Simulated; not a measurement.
# How the atoms of MgO vibrate

MgO, hexagonal, space group P6₃/mmc (No. 194), a = 3.494 Å and c = 4.194 Å. The arrows show how the atoms move in one of the vibrations at the zone centre; half a period later all arrows turn round. Modes computed with PBEsol by linear response (a plane-wave cutoff of 420 eV and 9 × 9 × 6 k-points), at the computed lattice constants.

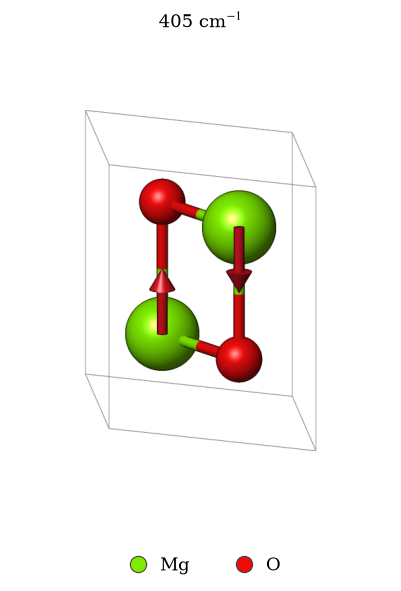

The mode at 405 cm⁻¹: Mg has 99 % of the kinetic energy. It absorbs no infrared light.

This is not the usual form of MgO, which has the space group Fm3̄m.

Measured cost: 2 min on 2 threads of Arm Neoverse N1, shared host (DFPT phonons, PBEsol, MgO, 4 atoms, k-mesh 9×9×6, cutoff 420 eV).
